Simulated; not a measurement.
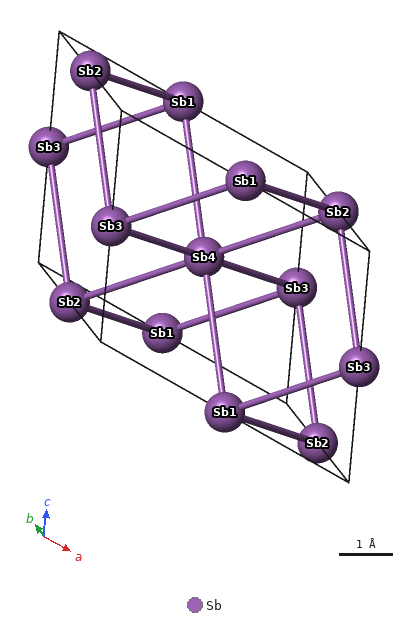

*The input geometry (ball-and-stick view of the cell of the calculation, seen slightly off an axis; atoms are numbered from 1 in the order of the input).*

Near neighbours in the crystal (not all of them lie inside the picture): Sb has 6 Sb at 3.11 Å.

# Sb: single-point calculation

Sb (4 atoms in the cell), computed with DFT, PBE, plane waves, PAW, no spin polarisation.

The structure was made by a generator, so it may or may not be a known phase. Figures and captions count atoms from 1; the log counts them from 0 in places.

### Input file
```yaml
crystal:
  lattice:
    - [-3.1092376844, 3.1092376844, 3.1092376844]
    - [3.1092376844, -3.1092376844, 3.1092376844]
    - [3.1092376844, 3.1092376844, -3.1092376844]
  atoms:
    - { symbol: Sb, position: [0.4998990725, 0.0, 0.0] }
    - { symbol: Sb, position: [0.0, 0.4998990725, 0.0] }
    - { symbol: Sb, position: [0.0, 0.0, 0.4998990725] }
    - { symbol: Sb, position: [0.5001009275, 0.5001009275, 0.5001009275] }
basis:
  ecutwfc: 420
kpoints:
  mp_grid: { grid: [10, 10, 10] }
hamiltonian:
  xc: pbe
scf:
  occupations: { method: gaussian, width: 0.1 }
  initial_density: { chi_scale: 0.0 }
  convergence: { dr2_threshold: 1.0e-06 }
output:
  forces: true
  eigenvalues: true
  stress: true
```

Machine: 1 thread of Arm Neoverse N1, 98 GiB of memory available, shared host.

Command:
```bash
dft run input.yaml --threads 1 --pin off --max-ram 2048MiB --backend cpu --events-out ev --progress --plain --runs-dir out
```

### The program's output
```
Warning: scf.convergence.dr2_threshold = 1e-6 eV is looser than this run's default, which is 1e-7 eV or tighter. The error in the forces grows as the threshold's square root, so leave the key out unless less accurate forces are enough
Warning: output.stress: scf.convergence.dr2_threshold = 1e-6 eV is looser than the 4e-10 eV advised for a printed stress (1e-10 eV for each atom of the cell: 4). What an SCF threshold leaves in a stress goes as its square root, and in the free energy as the threshold itself, and one threshold admits the most on a small cell: of the crystals measured, under no hybrid functional and no lock of the moments, on runs that ended without the residual-converged pass, on stresses that held no estimate of that error, the worst erred by over 100 MPa in a component at 1e-7 eV an atom and by under 5 at 1e-10. Set scf.convergence.dr2_threshold to 4e-10 eV or tighter. The threshold is an SCF's pass mark: one that does not reach it within its budget of iterations ends unconverged, or closes short of it on a stop that the run arms, and scf.convergence.dr2_threshold's page says what that costs each kind of run
Engine: dft, aarch64-unknown-linux-gnu
Pseudopotentials: kind: paw
Pseudopotential: Sb, paw, valence charge 15, recommended cutoff 420 eV (normal), Sb.paw
Functional definition: PBE
  parameter kappa = 0.804
  parameter beta = 0.06672455060314922
  exchange = pbe_x(kappa = kappa, mu = beta*pi^2/3)
  correlation = pbe_c(beta = beta)
Crystal: 4 atoms, lattice volume = 120.232 Å³
Basis set: ecut = 420 eV, 2315 PW (Γ), exchange–correlation on 72×72×72 points (8 copies of the dense FFT grid, shifted against one another)
Bands: 36, of which v1, the nominal top of the filled ones, is band 30 counted from 1 (29 counted from 0)
Symmetry: 24 space group operations
Space group: I-43m (ITA 217), of the structure as read, at distance tolerance 4.9e-5 Å
k-points: 47 of 1000 (time reversal used)
Non-local potential: Sb, projectors of the file, l = 0: 2, l = 1: 2, l = 2: 2, l = 3: 2
PAW form: soft (Blöchl's): semilocal exchange-correlation on the pseudo side does not see the compensation charge
PAW one-centre angular grid: Sb, 590 points (default); XC on 64 Gauss nodes
Initial density: superposition of atomic densities (chi_scale 0, normalization cell)
Initial wavefunctions: pseudopotential atomic-orbital guess
Functional: x = pbe(κ = 0.804, μ = 0.2195149727645171), c = pbe(β = 0.06672455060314922)
SCF iter   1: F=—  HF=-25937.752296 eV  |F-HF|=—  |Δ(HF+E_count)|=         —  Δρ=1.17e-2  dr2=1.23e-1  ethr=3.10e-3  ⟨swp⟩=6.4  Hψ=6815  notcnv=0
preconditioner: auto → Kerker (q_TF=auto, 2.430 Å⁻¹)  [metal: Δε(μ)=0.062 eV  Ē_g=7.822 eV  σ=0.100 eV  W_gap=0.33  n_scr=18 (ndim 8)  ℏωp=15.1 eV  f_vac=0.000  D(μ)=1.87/eV (n_scr^D=12)]
SCF iter   2: F=—  HF=-25937.758832 eV  |F-HF|=—  |Δ(HF+E_count)|=   6.54e-3  Δρ=7.79e-3  dr2=5.68e-2  ethr=2.05e-4  ⟨swp⟩=1.1  Hψ=2083  notcnv=0  defer=2
SCF iter   3: F=—  HF=-25937.770053 eV  |F-HF|=—  |Δ(HF+E_count)|=   1.12e-2  Δρ=1.09e-3  dr2=1.85e-3  ethr=9.47e-5  ⟨swp⟩=2.1  Hψ=3050  notcnv=0  defer=6
SCF iter   4: F=—  HF=-25937.769939 eV  |F-HF|=—  |Δ(HF+E_count)|=   1.13e-4  Δρ=5.32e-4  dr2=4.08e-4  ethr=3.09e-6  ⟨swp⟩=2.0  Hψ=3047  notcnv=0  defer=6
SCF iter   5: F=—  HF=-25937.770020 eV  |F-HF|=—  |Δ(HF+E_count)|=   8.10e-5  Δρ=2.44e-4  dr2=1.03e-4  ethr=6.79e-7  ⟨swp⟩=3.0  Hψ=3184  notcnv=0  defer=6
SCF iter   6: F=-25937.770102 eV  HF=-25937.770102 eV  |F-HF|=4.52e-7  |Δ(HF+E_count)|=   8.16e-5  Δρ=2.21e-5  dr2=4.49e-7  ethr=1.67e-9  ⟨swp⟩=8.3  Hψ=8928  notcnv=0
SCF 1 converged in 6 iterations: F = -25937.770102 eV  dr2 = 4.49e-7
  greatest PAW one-centre occupation: 0.996 electrons in one spin orbital (limit 2), on the Sb atom at site 2 (counted from 0), in its partial waves of l = 2
SCF converged after 6 iterations
Free energy (F): -25937.770102 eV
Harris-Foulkes:  -25937.770102 eV  (|F-HF|=4.52e-7)
Internal energy: -25937.760946 eV  (E = F + TS)
E sigma→0 (E₀):  -25937.765524 eV
Entropy (-TS):   -0.009156 eV (-2.289 meV/atom)
Fermi energy:    9.874160 eV
--- Per-component energies (eV) ---
  E_band       = -674.084527
  E_kinetic    = 825.921232
  E_local      = -6302.273020  (includes V_loc(G=0)·N_el)
  E_nonlocal   = 1448.154058
  E_hartree    = 2857.434225
  E_xc         = -553.153543
  E_vxc        = -384.178678  (∫ρ·V_xc dr)
  E_paw        = -18300.743282  (= ΣΔE_a)
  E_vpaw       = -1976.523177  (= ΣTr[D̂ρ^β])
  E_aug_tail   = -0.000006  (compensation charges beyond the density's cutoff)
  E_ewald      = -5913.100611
  E_smearing   = -0.009156  (= −TS)
  E_closure    = 0.000000  (closes the sum)
  Σ components = -25937.770102   (vs F -25937.770102, Δ=0.00e0)
--- Forces (eV/Å), atoms counted from 1 ---
  atom   1  Sb    -0.00034242     0.00034242     0.00034242
  atom   2  Sb     0.00034242    -0.00034242     0.00034242
  atom   3  Sb     0.00034242     0.00034242    -0.00034242
  atom   4  Sb    -0.00034242    -0.00034242    -0.00034242
  max |Σ_I F_I| component: 3.25e-19 eV/Å
--- Stress (GPa, compression-positive) ---
       -0.018330       0.000000       0.000000
        0.000000      -0.018330       0.000000
        0.000000       0.000000      -0.018330
  P = ⅓ Tr σ = -0.0183 GPa (-0.183 kbar)
--- Band table (eV; the first three rows and the last of 47) ---
  k-point 0: bands = ["-19.3279", "-19.3279", "-19.2546", "-19.2546", "-19.2546", "-19.2462", "-19.2462", "-19.2462", "-19.1965", "-19.1965", "-19.1965", "-19.1965", "-19.1965", "-19.1965", "-19.1574", "-19.1574", "-19.1574", "-19.0870", "-19.0870", "-19.0870", "-2.4708", "2.4650", "2.4650", "2.4650", "6.3612", "6.3612", "6.3612", "6.3612", "6.3612", "6.3612", "12.0819", "12.0819", "12.0819", "13.1081", "13.1081", "13.1081"]
  k-point 1: bands = ["-19.3258", "-19.3222", "-19.2531", "-19.2531", "-19.2520", "-19.2481", "-19.2433", "-19.2433", "-19.1979", "-19.1979", "-19.1968", "-19.1968", "-19.1956", "-19.1956", "-19.1596", "-19.1584", "-19.1584", "-19.0932", "-19.0900", "-19.0900", "-2.3987", "2.2005", "2.3685", "2.3685", "6.3157", "6.3157", "6.4506", "6.5460", "6.6131", "6.6131", "12.2676", "12.2676", "12.3858", "12.5961", "12.6772", "13.1791"]
  k-point 2: bands = ["-19.3197", "-19.3057", "-19.2537", "-19.2489", "-19.2489", "-19.2445", "-19.2349", "-19.2349", "-19.2020", "-19.2020", "-19.1974", "-19.1974", "-19.1930", "-19.1928", "-19.1658", "-19.1613", "-19.1611", "-19.1109", "-19.0984", "-19.0984", "-2.1834", "1.5606", "2.1495", "2.1495", "6.2035", "6.2035", "6.7173", "6.9874", "7.2957", "7.2957", "11.5640", "11.7612", "12.7982", "12.7982", "13.2553", "13.3901"]
  k-point 46: bands = ["-19.3214", "-19.3214", "-19.3214", "-19.2486", "-19.2486", "-19.2486", "-19.2009", "-19.2009", "-19.2009", "-19.2009", "-19.2009", "-19.2009", "-19.1750", "-19.1750", "-19.1750", "-19.1540", "-19.1540", "-19.1540", "-19.0843", "-19.0843", "-0.0668", "-0.0668", "-0.0668", "4.3398", "4.3398", "4.3398", "5.2766", "8.2579", "8.2579", "8.2579", "14.7589", "14.7589", "14.7589", "15.0873", "15.0873", "15.0873"]
```

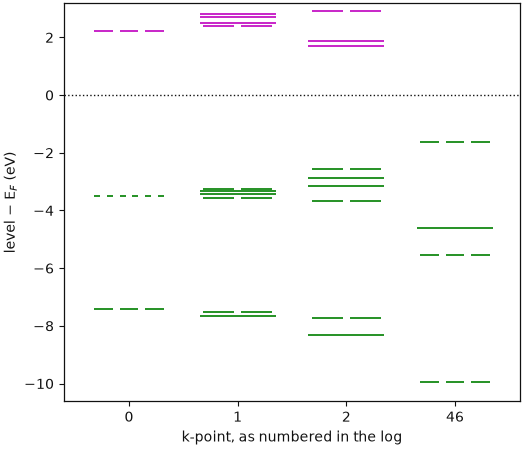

*Kohn–Sham levels near the Fermi level (dotted) at the few k-points that the log prints; levels within 0.02 eV of each other stand side by side.*

The system is metallic on the full mesh.

### Key numbers

- outcome: converged
- space group (tolerance 0.01 Å): Pm-3m (221)
- electrons treated: 60
- free energy: −25937.7701 eV
- Fermi energy: 9.874 eV
- gap on the k-point mesh: none (metallic)
- pressure: −0.02 GPa
- largest force (length of the vector): 0.001 eV/Å
- wall time: 32 s
- peak memory: 0.41 GiB

Settings chosen away from the usual ones: scf.initial_density.chi_scale set to 0.0; scf.convergence.dr2_threshold set to 1e-06. Warnings of the run: the SCF threshold is loose for the printed forces; the SCF threshold is looser than advised for the printed stress.
